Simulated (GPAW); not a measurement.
# P K-edge XANES of P on a Si site in SiOs, part 2 of 3

Aim: near-edge spectra at the defect, next to it and farther off in P on a Si site in SiOs.

GPAW 26.7.0; X-ray absorption from dipole matrix elements to empty bands, plane-wave PAW PBE.

So far. Step 3 (The field without a hole): The mesh shows no gap, so the system is treated as a metal and the core electron is put at the Fermi level (neutral cell).

## (5) Spectrum with XCH, P atom 10

The holes are 6.6 Å apart. In GPAW the data set carries the hole's charge, so charge=0 means a charged cell and charge=-1 a neutral one. The excited electron is kept in the cell, where it fills the lowest empty states and screens the hole. After the field has converged, empty bands are computed with the density fixed and the dipole matrix elements are summed.

The absorber has 8 Os at 2.54 Å and 6 Si at 2.95 Å (cube and octahedron, as in bcc; the defect atom itself).

File xas.py:

```python
import numpy as np
from ase import Atoms
from ase.parallel import parprint, paropen
from gpaw import GPAW, PW, FermiDirac, Mixer, MixerDif, setup_paths
from gpaw.test import gen
setup_paths.insert(0, '.')
gen('P', name='fch1s', xcname='PBE', corehole=(1, 0, 1), write_xml=True)
from gpaw.mpi import world
world.barrier()

atoms = Atoms('Os9PSi8',
    cell=[[2.937789, 0, 5.875578],
     [-5.875578, 2.937789, 0],
     [0, -5.875578, 2.937789]],
    scaled_positions=[[0.0006074, 0.0003582, 0.9995857],
     [0.4448023, 0.2218076, 0.1105034],
     [0.3329749, 0.6670811, 0.3339406],
     [0.222142, 0.1111905, 0.5554761],
     [0.8888893, 0.444444, 0.2222219],
     [0.1115249, 0.5561633, 0.7781364],
     [0.7771707, 0.8885311, 0.4448584],
     [0.6662524, 0.3327258, 0.6663085],
     [0.5556359, 0.7776983, 0.8889692],
     [0.3888887, 0.9444445, 0.7222222],
     [0.8359755, 0.1685919, 0.8338112],
     [0.7221143, 0.6112191, 0.0554478],
     [0.6130365, 0.0560334, 0.2751357],
     [0.2773, 0.391531, 0.9463697],
     [0.5004778, 0.4973578, 0.4980747],
     [0.1647413, 0.8328556, 0.1693088],
     [0.0556635, 0.27767, 0.3889967],
     [0.9418022, 0.7202968, 0.6106334]],
    magmoms=[0.0, 0.0, 0.0, 0.0, 0.0, 0.0, 0.0, 0.0, 0.0, 0.5, 0.0, 0.0, 0.0, 0.0, 0.0, 0.0, 0.0, 0.0],
    pbc=True)
atoms.calc = calc = GPAW(legacy_gpaw=True, mode=PW(400, force_complex_dtype=True), xc='PBE', setups={9: 'fch1s'},
    kpts={'size': (3, 3, 3), 'gamma': True}, occupations=FermiDirac(0.1),
    charge=-1, mixer=MixerDif(0.05, 8, 50), maxiter=150,
    convergence={'density': 0.0001, 'eigenstates': 1e-6}, txt='scf.txt')
energy = atoms.get_potential_energy() + calc.get_reference_energy()
ef = calc.get_fermi_level()
out = dict(energy=energy, fermi=ef, forces=atoms.get_forces().tolist(), magmoms=atoms.get_magnetic_moments().tolist())
parprint(f'all-electron energy {energy:.4f} eV, Fermi level {ef:.4f} eV')
ev = np.array([[calc.get_eigenvalues(k, s) for k in range(len(calc.get_ibz_k_points()))] for s in range(calc.get_number_of_spins())])
out['homo'], out['lumo'], out['counts'] = ev[ev < ef].max(), ev[ev > ef].min(), sorted(set((ev < ef).sum((0, 2)).tolist()))
out['filled'] = (ev[:, 0] < ef).sum(1).tolist()

from ase.units import Ha
from gpaw.xas import dipole_matrix_elements
nb = int(calc.get_number_of_electrons() / 2) + 153
top, nb = nb, nb + 8 + nb // 12
nscf = calc.fixed_density(kpts={'size': (4, 4, 4), 'gamma': True}, nbands=nb,
    convergence={'bands': top, 'eigenstates': 5e-3}, maxiter=60, txt='nscf.txt')
cell = atoms.cell.array
ops = [cell.T @ U.T @ np.linalg.inv(cell.T) for U in nscf.wfs.kd.symmetry.op_scc]
E = np.arange(-6, 28, 0.1)
fwhm = np.interp(E, [4, 25], [0.9, 3.5])
Y, X, zero, highest = 0, 0, 1e9, 1e9
for spin in range(nscf.get_number_of_spins()):
    wfs = nscf.wfs
    mine = wfs.bd.get_slice()  # this rank's bands
    A = dipole_matrix_elements(wfs.setups[9])
    eps = np.zeros((wfs.kd.nibzkpts, nb))
    d = np.zeros((3, A.shape[1], wfs.kd.nibzkpts, nb), complex)
    for kpt in wfs.kpt_u:
        if kpt.s == spin and 9 in kpt.P_ani:
            eps[kpt.k, mine] = kpt.eps_n * Ha
            d[:, :, kpt.k, mine] = (kpt.weight * wfs.nspins / 2) ** 0.5 * np.inner(A, kpt.P_ani[9])
    world.sum(eps)
    world.sum(d)
    T = np.einsum('amkn,bmkn->abkn', d, d.conj()).real
    T = sum(np.einsum('ai,ijkn,bj->abkn', R, T, R) for R in ops) / len(ops)
    empty = eps > ef
    zero, highest = min(zero, eps[empty].min()), min(highest, eps[:, top - 1].min())
    lines = [(eps, T, empty)] if spin == 0 else lines + [(eps, T, empty)]
for eps, T, empty in lines:
    f = np.einsum('aakn->akn', T).reshape(3, -1)
    x = eps.ravel() - zero
    w = np.interp(x, E, fwhm) / 2.35482
    g = np.exp(-0.5 * ((E[:, None] - x) / w) ** 2) / (w * (2 * np.pi) ** 0.5)
    Y = Y + (f * empty.ravel()) @ g.T
    X = X + (f * ~empty.ravel()) @ g.T
out.update(E=E.round(2).tolist(), xas=Y.tolist(), xes=X.tolist(), zero=zero, valid=highest - zero, nk=len(eps), nb=nb)
for i in range(0, len(E), 10):
    parprint(f'{E[i]:7.2f}', *(f'{v:10.3e}' for v in Y[:, i]))
import json
with paropen('out.json', 'w') as f:
    json.dump(out, f)
```

Command:

```console
> OMP_NUM_THREADS=1 mpirun -n 4 gpaw python xas.py
```

Numbers of over 12 decimals in the logs are rounded to 6 here.

The program printed:

```text
Input parameters:
  charge: -1
  convergence: {density: 0.0001,
                eigenstates: 1e-06}
  kpts: {gamma: True,
         size: (3, 3, 3)}
  maxiter: 150
  mixer: {backend: pulay,
          beta: 0.05,
          method: difference,
          nmaxold: 8,
          weight: 50}
  mode: {ecut: 400.0,
         force_complex_dtype: True,
         name: pw}
  occupations: {fixmagmom: False,
                name: fermi-dirac,
                width: 0.1}
  setups: {9: fch1s}
  xc: PBE

Initialize ...

[... PAW data sets ...]

Reference energy: -4290543.253123  # eV

Spin-polarized calculation.
Initial magnetic moment: 0.500000

[... convergence settings ...]
Symmetries present (total): 1
  [... symmetry matrices ...]

27 k-points: 3 x 3 x 3 Monkhorst-Pack grid
14 k-points in the irreducible part of the Brillouin zone
       k-points in crystal coordinates                weights
   0:     0.00000000    0.00000000    0.00000000          1/27
   1:     0.00000000    0.00000000    0.33333333          2/27
   2:     0.00000000    0.33333333   -0.33333333          2/27
   3:     0.00000000    0.33333333    0.00000000          2/27
   4:     0.00000000    0.33333333    0.33333333          2/27
   5:     0.33333333   -0.33333333   -0.33333333          2/27
   6:     0.33333333   -0.33333333    0.00000000          2/27
   7:     0.33333333   -0.33333333    0.33333333          2/27
   8:     0.33333333    0.00000000   -0.33333333          2/27
   9:     0.33333333    0.00000000    0.00000000          2/27
          ...
  13:     0.33333333    0.33333333    0.33333333          2/27

Wave functions: Plane wave expansion
  Cutoff energy: 400.000 eV
  Number of coefficients (min, max): 4135, 4159
  Pulay-stress correction: 0.000000 eV/Ang^3 (de/decut=0.000000)
  Using FFTW library
  Wavefunction extrapolation:
    Improved wavefunction reuse through dual PAW basis

Occupation numbers: Fermi-Dirac:
  width: 0.1000  # eV

Eigensolver
   Davidson(niter=2)

Densities:
  Coarse grid: 32*32*32 grid
  Fine grid: 64*64*64 grid
  Total Charge: 0.000000

Density mixing:
  Method: difference
  Backend: pulay
  Linear mixing parameter: 0.05
  old densities: 8
  Width of damping distribution: 1.1
  Damping of long wavelength oscillations: 50

[... Hamiltonian set-up ...]
Number of atoms: 18
Number of atomic orbitals: 144
Number of bands in calculation: 103
Number of valence electrons: 164
Bands to converge: occupied

... initialized

Initializing position-dependent things.

Density initialized from atomic densities
Creating initial wave functions:
  103 bands from LCAO basis set

              Os Si  Os
                   Si Si
            Os      Os
          P      Si     Si
              Os     Os
            Si Si
            Os      Os
                 Si
                  Os

Atomic positions and initial magnetic moments

Positions:
   0 Os    -0.000320   -5.872091    2.940141    ( 0.0000,  0.0000,  0.0000)
   1 Os     0.003487    0.002353    2.938106    ( 0.0000,  0.0000,  0.0000)
   2 Os    -2.941277   -0.002351    2.937467    ( 0.0000,  0.0000,  0.0000)
   3 Os    -0.000702   -2.937089    2.937084    ( 0.0000,  0.0000,  0.0000)
   4 Os     0.000004    0.000001    5.875579    ( 0.0000,  0.0000,  0.0000)
   5 Os    -2.940144   -2.938111    2.941274    ( 0.0000,  0.0000,  0.0000)
   6 Os    -2.937470   -0.003483    5.873227    ( 0.0000,  0.0000,  0.0000)
[...]
15 Si    -4.409533    1.451967    1.465344    ( 0.0000,  0.0000,  0.0000)
  16 Si    -1.467944   -1.469845    1.469845    ( 0.0000,  0.0000,  0.0000)
  17 Si    -1.465344   -1.471744    7.327544    ( 0.0000,  0.0000,  0.0000)

Unit cell:
           periodic     x           y           z      points  spacing
  1. axis:    yes    2.937789    0.000000    5.875578    32     0.1803
  2. axis:    yes   -5.875578    2.937789    0.000000    32     0.1803
[...]
iter:  24  -178.562485c  -5.68  -3.77    -0.0872
iter:  25  -178.562474c  -7.21c -4.14c   -0.0872

Converged after 25 iterations.

Dipole moment: (-2.521251, 1.120323, 0.017616) |e|*Ang

Total magnetic moment: (0.000000, 0.000000, -0.087156)
Local magnetic moments:
   0 Os ( 0.000000,  0.000000, -0.001519)
   1 Os ( 0.000000,  0.000000, -0.001519)
   2 Os ( 0.000000,  0.000000, -0.001519)
   3 Os ( 0.000000,  0.000000, -0.002496)
   4 Os ( 0.000000,  0.000000, -0.001141)
   5 Os ( 0.000000,  0.000000, -0.001519)
   6 Os ( 0.000000,  0.000000, -0.001519)
   7 Os ( 0.000000,  0.000000, -0.001519)
   8 Os ( 0.000000,  0.000000, -0.002496)
   9 P  ( 0.000000,  0.000000, -0.061841)
  10 Si ( 0.000000,  0.000000, -0.001107)
  11 Si ( 0.000000,  0.000000, -0.000544)
  12 Si ( 0.000000,  0.000000, -0.001107)
  13 Si ( 0.000000,  0.000000, -0.001107)
  14 Si ( 0.000000,  0.000000, -0.001107)
  15 Si ( 0.000000,  0.000000, -0.001107)
  16 Si ( 0.000000,  0.000000, -0.000544)
  17 Si ( 0.000000,  0.000000, -0.001107)

Energy contributions relative to reference atoms: (reference = -4290543.253123)

Kinetic:       +155.808419
Potential:     -126.975709
External:        +0.000000
XC:            -204.685695
Entropy (-ST):   -0.152452
Local:           -2.633263
SIC:             +0.000000
--------------------------
Free energy:   -178.638700
Extrapolated:  -178.562474

Spin contamination: 0.248851 electrons
Showing only first 2 kpts
                      Up                     Down
 Kpt  Band  Eigenvalues  Occupancy  Eigenvalues  Occupancy
  0    80     13.86915    0.99980     13.86806    0.99980
  0    81     13.86915    0.99980     13.86806    0.99980
  0    82     14.48787    0.90959     14.43842    0.94285
  0    83     15.42336    0.00087     15.35155    0.00178

  1    80     14.06818    0.99851     14.04531    0.99881
  1    81     14.08412    0.99825     14.08326    0.99826
  1    82     14.91797    0.12001     14.86014    0.19560
  1    83     15.10095    0.02141     15.05191    0.03450

Fermi level: 14.71874

No gap
No difference between direct/indirect transitions

Forces in eV/Ang:
  0 Os   -0.15712   -0.19166   -0.17497
  1 Os   -0.19164   -0.17497    0.15717
  2 Os    0.19164    0.17496   -0.15715
  3 Os   -0.19979    0.19980   -0.19978
  4 Os   -0.00002   -0.00000   -0.00001
  5 Os    0.17497   -0.15715   -0.19164
  6 Os    0.15715    0.19161    0.17498
[...]
15 Si   -0.08426   -0.12722   -0.03405
 16 Si    0.06862   -0.06862    0.06863
 17 Si    0.03404   -0.08426   -0.12724
Scalar-relativistic atomic PBE calculation for P (Phosphorus, Z=15)
Core hole in 1s state (1s occupation: 1.0)
450 radial gridpoints.
|------------------------------------------------|
|------------------------------------------------|
[... the atom generator's iteration count ...]

Energy contributions:
-------------------------
Kinetic:     +262.827971
XC:           -18.802338
Potential:   -506.301350
-------------------------
Total:       -262.275717

state      eigenvalue         ekin         rmax
-----------------------------------------------
1s^1.0 :   -82.638549   110.566952        0.067
2s^2.0 :    -7.880838    17.711957        0.400
2p^6.0 :    -6.208215    17.410471        0.328
3s^2.0 :    -0.985623     2.830847        1.423
3p^3.0 :    -0.622564     2.237529        1.549
-----------------------------------------------
(units: Bohr and Hartree)

Generating PAW setup
Kinetic energy of the core from tauc = 251.042791
Cutoffs:
rc(s)=1.800
rc(p)=1.800
rc(d)=1.800
rc(vbar)=1.620
rc(comp)=1.800
rc(nct)=1.800

Kinetic energy of the core states: 250.453690
Charge: 1.0
Core electrons: 9.0
Valence electrons: 5.0
Pseudo-core charge: 0.080239
Shape function alpha=3.086
Pseudo-electron charge 5.484265
state    eigenvalue         norm
--------------------------------
3s(2) :    -0.985623     1.194581
*s    :     0.014377
3p(3) :    -0.622564     1.004954
*p    :     0.377436
*d    :     0.000000
--------------------------------

Diagonalizing with gridspacing h=0.050

state   all-electron     PAW
-------------------------------
3s:      -0.985623    -0.986051
3p:      -0.622564    -0.622827
*d:                   -0.149877
*f:                   -0.018076
-------------------------------
all-electron energy -4290721.8156 eV, Fermi level 14.7187 eV
  -6.00  1.026e-60  1.027e-60  1.027e-60
  -5.00  2.500e-44  2.500e-44  2.500e-44
  -4.00  6.734e-31  6.734e-31  6.734e-31
  -3.00  2.110e-20  2.111e-20  2.111e-20
  -2.00  8.732e-13  8.732e-13  8.732e-13
  -1.00  6.083e-08  6.084e-08  6.084e-08
  -0.00  1.173e-05  1.173e-05  1.173e-05
[...]
25.00  1.013e-05  1.013e-05  1.013e-05
  26.00  9.278e-06  9.278e-06  9.278e-06
  27.00  7.851e-06  7.851e-06  7.851e-06
```

It took 5.3 min on 4 MPI ranks of Intel Xeon 6975P-C (Granite Rapids), shared host; peak memory 1.1 GiB; 21 min of CPU time.

The P K spectrum, P atom 10, excited-electron core hole (neutral cell) (energy from the lowest empty level; intensity scaled to a mean of 1 over the first 20 eV):

```tsv
E (eV)	intensity
-2.0	0.00
-0.5	0.21
1.0	2.59
2.5	1.71
4.0	1.75
5.5	1.46
7.0	0.48
8.5	0.70
10.0	0.90
11.5	0.77
13.0	0.75
14.5	0.64
16.0	0.54
17.5	0.43
19.0	0.34
20.5	0.38
22.0	0.64
23.5	1.07
25.0	1.28
26.5	1.08
```

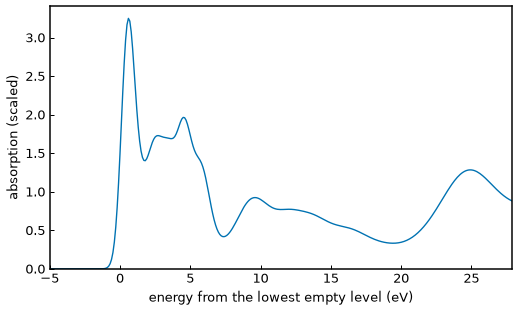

The P K edge, P atom 10, excited-electron core hole (neutral cell): main maxima at 0.6, 4.5 and 9.6 eV.

Main maxima below 24 eV (height): 0.6 eV (3.25), 4.5 eV (1.96) and 9.6 eV (0.92). A K edge sees empty p states on the absorber.

The total-energy difference is 2141.04 eV. The functional leaves an error of a few eV in such absolute values.

## (6) Reference energy of the cell

The absorbing element, whose data set is made anew, changes for the next run, so it gets a reference energy of its own.

File scf.py:

```python
import numpy as np
from ase import Atoms
from ase.parallel import parprint, paropen
from gpaw import GPAW, PW, FermiDirac, Mixer, MixerDif, setup_paths
from gpaw.test import gen
setup_paths.insert(0, '.')
gen('Si', name='nch1s', xcname='PBE', corehole=(1, 0, 0), write_xml=True)
from gpaw.mpi import world
world.barrier()

atoms = Atoms('Os9PSi8',
    cell=[[2.937789, 0, 5.875578],
     [-5.875578, 2.937789, 0],
     [0, -5.875578, 2.937789]],
    scaled_positions=[[0.0006074, 0.0003582, 0.9995857],
     [0.4448023, 0.2218076, 0.1105034],
     [0.3329749, 0.6670811, 0.3339406],
     [0.222142, 0.1111905, 0.5554761],
     [0.8888893, 0.444444, 0.2222219],
     [0.1115249, 0.5561633, 0.7781364],
     [0.7771707, 0.8885311, 0.4448584],
     [0.6662524, 0.3327258, 0.6663085],
     [0.5556359, 0.7776983, 0.8889692],
     [0.3888887, 0.9444445, 0.7222222],
     [0.8359755, 0.1685919, 0.8338112],
     [0.7221143, 0.6112191, 0.0554478],
     [0.6130365, 0.0560334, 0.2751357],
     [0.2773, 0.391531, 0.9463697],
     [0.5004778, 0.4973578, 0.4980747],
     [0.1647413, 0.8328556, 0.1693088],
     [0.0556635, 0.27767, 0.3889967],
     [0.9418022, 0.7202968, 0.6106334]],
    magmoms=[0.0, 0.0, 0.0, 0.0, 0.0, 0.0, 0.0, 0.0, 0.0, 0.5, 0.0, 0.0, 0.0, 0.0, 0.0, 0.0, 0.0, 0.0],
    pbc=True)
atoms.calc = calc = GPAW(legacy_gpaw=True, mode=PW(400, force_complex_dtype=True), xc='PBE', setups={10: 'nch1s'},
    kpts={'size': (3, 3, 3), 'gamma': True}, occupations=FermiDirac(0.1),
    charge=0, mixer=MixerDif(0.05, 8, 50), maxiter=150,
    convergence={'density': 0.0001, 'eigenstates': 1e-6}, txt='scf.txt')
energy = atoms.get_potential_energy() + calc.get_reference_energy()
ef = calc.get_fermi_level()
out = dict(energy=energy, fermi=ef, forces=atoms.get_forces().tolist(), magmoms=atoms.get_magnetic_moments().tolist())
parprint(f'all-electron energy {energy:.4f} eV, Fermi level {ef:.4f} eV')
ev = np.array([[calc.get_eigenvalues(k, s) for k in range(len(calc.get_ibz_k_points()))] for s in range(calc.get_number_of_spins())])
out['homo'], out['lumo'], out['counts'] = ev[ev < ef].max(), ev[ev > ef].min(), sorted(set((ev < ef).sum((0, 2)).tolist()))
out['filled'] = (ev[:, 0] < ef).sum(1).tolist()
import json
with paropen('out.json', 'w') as f:
    json.dump(out, f)
```

Command:

```console
> OMP_NUM_THREADS=1 mpirun -n 4 gpaw python scf.py
```

The program printed:

```text
Input parameters:
  convergence: {density: 0.0001,
                eigenstates: 1e-06}
  kpts: {gamma: True,
         size: (3, 3, 3)}
  maxiter: 150
  mixer: {backend: pulay,
          beta: 0.05,
          method: difference,
          nmaxold: 8,
          weight: 50}
  mode: {ecut: 400.0,
         force_complex_dtype: True,
         name: pw}
  occupations: {fixmagmom: False,
                name: fermi-dirac,
[...]
3s(2) :    -0.397334     1.109262
*s    :     0.602666
3p(2) :    -0.149969     1.005769
*p    :     0.850031
*d    :     0.000000
--------------------------------

Diagonalizing with gridspacing h=0.050

state   all-electron     PAW
-------------------------------
3s:      -0.397334    -0.397486
3p:      -0.149969    -0.150100
*d:                    0.031888
*f:                    0.068154
-------------------------------
all-electron energy -4292862.8525 eV, Fermi level 14.6864 eV
[key lines of the parts left out:]
Converged after 18 iterations.
Dipole moment: (-1.609944, 0.694518, 0.003325) |e|*Ang
Free energy:   -153.614750
Fermi level: 14.68644
```

Elapsed: 73 s, on 4 MPI ranks; peak memory 0.65 GiB.

Reference energy: -4292862.853 eV with the cores included.

(Continued in part 3 of 3.)

[Banner, clock and machine lines of the logs are left out without a mark of their own.]

[Logs are printed without paths, hosts, clocks, repeated set-up lines and the standing remarks that a program may print on its own settings, such as how far it seeks lower states.]

[Hosts, paths, dates, database ids (printed as entryN), source tags and the programs' standing remarks are cut or masked in the printed files.]

[Lists of maxima count a maximum above −3 eV only where it reaches 4 % of the highest in the window and stands out from its surroundings by 2 % of it (1.5 % where it reaches 55 %); shoulders and weaker maxima are passed over, and of the rest the first, up to two pre-edge ones and the few strongest are named.]
